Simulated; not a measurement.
**EuRe$_{2}$O$_{8}$: single-point calculation (part 1 of 3)**

EuRe$_{2}$O$_{8}$ (11 atoms in the cell), computed with DFT PBEsol, scalar-relativistic, plane waves, PAW, spin-polarised.

The structure derives from a Materials Project entry. Figures and captions count atoms from 1; the log counts them from 0 in places.

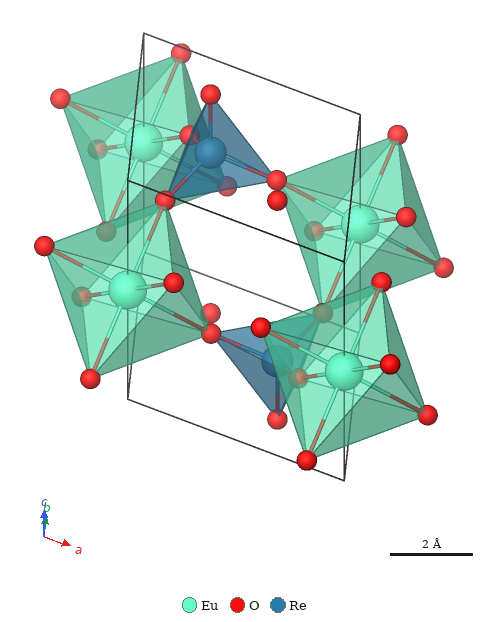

*The input geometry (polyhedral view of the cell of the calculation, seen at an oblique angle; polyhedra are completed across the faces of the cell). An atom can appear more than once, as a periodic image.*

### Summary

```csv
quantity,value
outcome,converged
space group (tolerance 0.01 Å),P-3 (147)
electrons treated,95
free energy,−34627.3188 eV
Fermi energy,5.178 eV
gap on the k-point mesh,0.28 eV
net moment of the cell,7.00 μB
integrated absolute moment,7.05 μB
pressure,−5.80 GPa
largest force (length of the vector),1.471 eV/Å
hardware,"8 threads of Arm Neoverse V2, 24 GiB of memory available, shared host"
wall time,8.7 s (CPU time 61 s)
peak memory,1 GiB
```

The electronic state found may not be the lowest one. Semilocal DFT without U tends to delocalise the f electrons of such compounds and to underestimate the gap. Spin–orbit coupling is left out, which matters for Re. The cell is under a tension of 5.8 GPa at this level, so it is not at its equilibrium volume.

### The input
```yaml
crystal:
  lattice:
    - [6.39353152, 0.0, 0.0]
    - [-3.19676576, 5.53696072, 0.0]
    - [0.0, 0.0, 6.54628503]
  atoms:
    - { symbol: Eu, position: [0.0, 0.0, 0.5], spin: 7.0 }
    - { symbol: O, position: [0.223111, 0.854661, 0.713007] }
    - { symbol: O, position: [0.145339, 0.36845, 0.713007] }
    - { symbol: O, position: [0.3333333333, 0.6666666667, 0.068106] }
    - { symbol: O, position: [0.36845, 0.223111, 0.286993] }
    - { symbol: O, position: [0.63155, 0.776889, 0.713007] }
    - { symbol: O, position: [0.6666666667, 0.3333333333, 0.931894] }
    - { symbol: O, position: [0.854661, 0.63155, 0.286993] }
    - { symbol: O, position: [0.776889, 0.145339, 0.286993] }
    - { symbol: Re, position: [0.3333333333, 0.6666666667, 0.802321] }
    - { symbol: Re, position: [0.6666666667, 0.3333333333, 0.197679] }
basis:
  ecutwfc: 420
kpoints:
  mp_grid: { grid: [3, 3, 4] }
hamiltonian:
  xc: pbesol
scf:
  occupations: { method: gaussian, width: 0.1 }
  lower_state_search: "off"
output:
  forces: true
  stress: true
  eigenvalues: true
  populations: true
  hubbard: { sites: [{ species: Eu, l: f }] }
magnetization:
  spin_polarized: true
```

Run as:
```bash
dft run input.yaml --threads 8 --pin off --max-ram 14336MiB --backend cpu --events-out ev --progress --plain --runs-dir out
```

### Output
```
Eu: projections on atomic orbitals take those of the free atom [Kr 4d10] 4f7 5s2 5p6 5d0 6s2, of charge +0.00 (hamiltonian.pseudopotentials.projection_atoms); the dataset's partial waves leave at most 1.0e-3 of an orbital's norm unspanned inside its sphere
Engine: dft, aarch64-unknown-linux-gnu
Pseudopotentials: kind: paw
Pseudopotential: Eu, paw, valence charge 17, recommended cutoff 420 eV (normal), Eu.paw
Pseudopotential: O, paw, valence charge 6, recommended cutoff 420 eV (normal), O.paw
Pseudopotential: Re, paw, valence charge 15, recommended cutoff 420 eV (normal), Re.paw
Functional definition: PBEsol
  exchange = pbesol_x
  correlation = pbesol_c
Crystal: 11 atoms, lattice volume = 231.743 Å³
Basis set: ecut = 420 eV, 4569 PW (Γ), exchange–correlation on 90×90×90 points (8 copies of the dense FFT grid, shifted against one another)
Bands: 62, of which v1, the nominal top of the filled ones, is band 48 counted from 1 (47 counted from 0)
Symmetry: 6 space group operations
Space group: P-3 (ITA 147), of the structure as read, at distance tolerance 6.1e-5 Å
Magnetic group: BNS 147.13 (UNI 1243), of the structure as read, at distance tolerance 6.1e-5 Å
k-points: 11 of 36
Non-local potential: Eu, projectors of the file, l = 0: 3, l = 1: 2, l = 2: 2, l = 3: 3
Non-local potential: O, projectors of the file, l = 0: 2, l = 1: 2, l = 2: 1
Non-local potential: Re, projectors of the file, l = 0: 3, l = 1: 2, l = 2: 2, l = 3: 1
PAW form: soft (Blöchl's): semilocal exchange-correlation on the pseudo side does not see the compensation charge
PAW frozen core: Eu, regenerated for the run's functional, and the local potential with it (the file was generated under x = pbe(κ = 0.804, μ = 0.2195149727645171), c = pbe(β = 0.06672455060314922))
PAW frozen core: O, regenerated for the run's functional, and the local potential with it (the file was generated under x = pbe(κ = 0.804, μ = 0.2195149727645171), c = pbe(β = 0.06672455060314922))
PAW frozen core: Re, regenerated for the run's functional, and the local potential with it (the file was generated under x = pbe(κ = 0.804, μ = 0.2195149727645171), c = pbe(β = 0.06672455060314922))
PAW one-centre angular grid: Eu, 590 points (default); XC on 64 Gauss nodes
PAW one-centre angular grid: O, 110 points (default); XC on 64 Gauss nodes
PAW one-centre angular grid: Re, 590 points (default); XC on 64 Gauss nodes
Initial density: superposition of atomic densities (chi_scale 0.1, normalization cell, long waves kept (reshape's long-wave potential 0.29 eV rms))
Starting moments: Σ|m| = 7 μB on 1 of 11 sites
Initial wavefunctions: pseudopotential atomic-orbital guess
Functional: x = pbesol(κ = 0.804, μ = 0.12345679012345678), c = pbesol(β = 0.046)
```
